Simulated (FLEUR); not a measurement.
ScAl

```yaml
crystal:
  lattice:
    - [3.37035, 0.00000, 0.00000]
    - [0.00000, 3.37035, 0.00000]
    - [0.00000, 0.00000, 3.37035]
  atoms:
    - { symbol: Sc, position: [0.50000, 0.50000, 0.50000] }
    - { symbol: Al, position: [0.00000, 0.00000, 0.00000] }
```

Space group Pm-3m; a structure from a database of computed crystals, not necessarily the ambient phase.

These are results of FLEUR MaX-R8.1 (later development tree), Kohn-Sham DFT of a periodic cell, PBE, all-electron, not measurements.

Q: Predict the electron density between the atoms.

A: Sc–Al (2.92 Å): ρ is about 0.16 e/Å³ halfway.

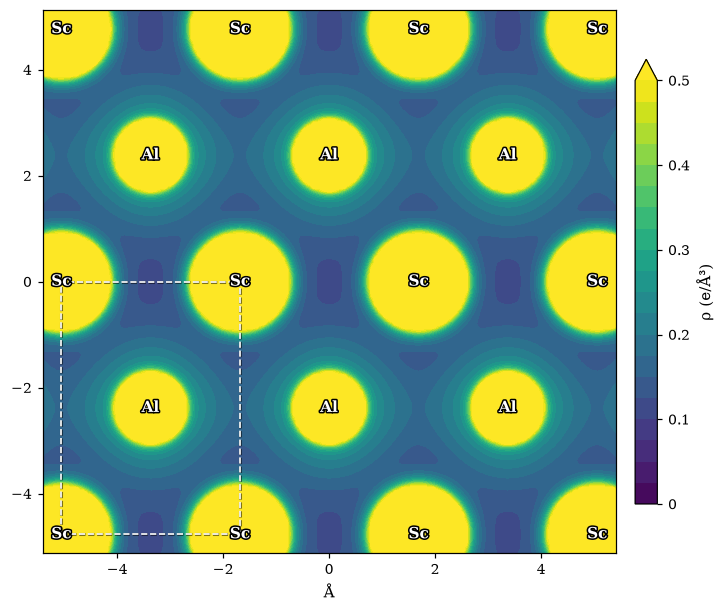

Computed electron density on the (11̄0) plane of the conventional cell. 

The calculation treats all electrons.

The PBE single point behind this (2 atoms in its input) took 56 s of wall time on one thread of Arm Neoverse V1. The command was `inpgen -f crystal.txt -profile fastHighL; fleur_MPI`. The host was shared with other jobs, which can slow a run.
